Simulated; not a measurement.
Single-point calculation of LiBSi$_{2}$H$_{6}$

- system: LiBSi$_{2}$H$_{6}$
- method: RKS wB97M-V/def2-TZVPP

The geometry comes from this level: PBE0-D4/def2-TZVP.

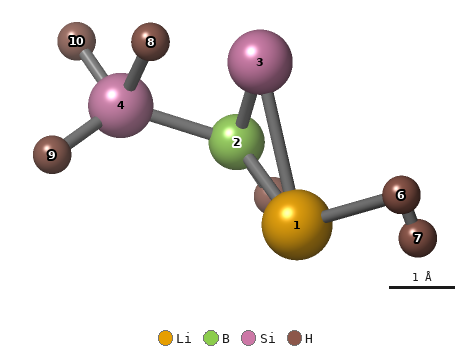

**Figure 1.** The structure (ball-and-stick view, seen at a tilt; atoms are numbered from 1 in the order of the input). Sticks mark near contacts.

Input:
```yaml
crystal:
  periodic: [false, false, false]
  atoms:
    - {symbol: Li, position_ang: [0.021399, 1.744664, -0.307060]}
    - {symbol: B, position_ang: [-0.887226, -0.163714, -0.166693]}
    - {symbol: Si, position_ang: [0.250101, -0.248660, 1.346996]}
    - {symbol: Si, position_ang: [0.079873, -1.732373, -0.689780]}
    - {symbol: H, position_ang: [-1.708136, 0.570550, -0.655760]}
    - {symbol: H, position_ang: [0.433826, 2.976293, 1.260625]}
    - {symbol: H, position_ang: [0.132725, 3.513530, 0.826261]}
    - {symbol: H, position_ang: [1.034131, -1.637321, 0.644770]}
    - {symbol: H, position_ang: [1.142946, -1.808080, -1.737212]}
    - {symbol: H, position_ang: [-0.442695, -3.116095, -0.505079]}
basis:
  gaussian: {orbitals: def2-TZVPP}
hamiltonian: {xc: {name: wB97M-V}}
```

Run on 2 threads of Intel Xeon, 11 GiB of memory available, shared host.

Run as:
```bash
dft run in.yaml --threads 2 --pin off --events-out ev --progress --plain --max-ram 4352MiB
```

Output:
```
Functional definition: wB97M-V
  name "wB97M-V"
  cite "Mardirossian & Head-Gordon, J. Chem. Phys. 144, 214110 (2016) doi:10.1063/1.4952647"
  cite "Becke, J. Chem. Phys. 107, 8554 (1997) doi:10.1063/1.475007"
  cite "Vydrov & Van Voorhis, J. Chem. Phys. 133, 244103 (2010) doi:10.1063/1.3521275"
  # Of w^i u^j: cxij and so on, Table III.
  parameter omega = 0.3/bohr
  parameter cx = 0.15
  parameter cx01 = 1.007
  parameter cx10 = 0.259
  parameter css00 = 0.443
  parameter css04 = -1.437
  parameter css10 = -4.535
  parameter css20 = -3.390
  parameter css43 = 4.278
  parameter cos00 = 1.000
  parameter cos10 = 1.358
  parameter cos20 = 2.924
  parameter cos21 = -8.812
  parameter cos60 = -1.390
  parameter cos61 = 9.142
  parameter b = 6.0
  parameter c = 0.01
  gx(w, u) = 1 - cx + cx01*u + cx10*w
  gss(w, u) = css00 + css04*u^4 + css10*w + css20*w^2 + css43*w^4*u^3
  gos(w, u) = cos00 + cos10*w + (cos20 + cos21*u)*w^2 + (cos60 + cos61*u)*w^6
  exchange = spin_sum(e_x_unif_sr(omega)*gx(b97_w, b97_u_x)) + cx*exact_x_sr(omega) + exact_x_lr(omega)
  correlation = spin_sum(e_c_pw_mod_same_spin*gss(b97_w, b97_u_same))
      + integral(e_c_pw_mod_opposite_spin*gos(b97_w_opposite, b97_u_opposite)) + vv10(b, c)
1250 factors; their error is unknown
339 factors; integrals over basis functions are off by at most 2.3e-5 eV
mean field evaluation 1: about -16725.8135 eV, gradient 3.8e1 eV
mean field evaluation 2: about -16726.5148 eV, gradient 3.3e1 eV
mean field evaluation 4: about -16730.1528 eV, gradient 1.4e0 eV
mean field evaluation 8: about -16730.1675 eV, gradient 4.2e-2 eV
mean field evaluation 16: about -16730.1706 eV, gradient 1.3e-4 eV
mean field -16730.17060597 eV, -614.8224296526 hartree, gradient 4.0e-5 eV, S^2 0.000000; 0 other end points of the search recorded, 0 dependent functions left out
reference -16730.17067359 eV, -614.8224321374 hartree; 21, 21 occupied and 197, 197 virtual orbitals, 1250 factors
Total energy: -16730.17067359 eV, -614.8224321374 hartree
```

Results in brief:

| quantity | value |
| --- | --- |
| outcome | converged |
| total energy | −16730.1707 eV |
| SCF solution under orbital rotations | stable |
| wall time | 11 s (CPU time 20 s) |
| peak memory | 0.57 GiB |
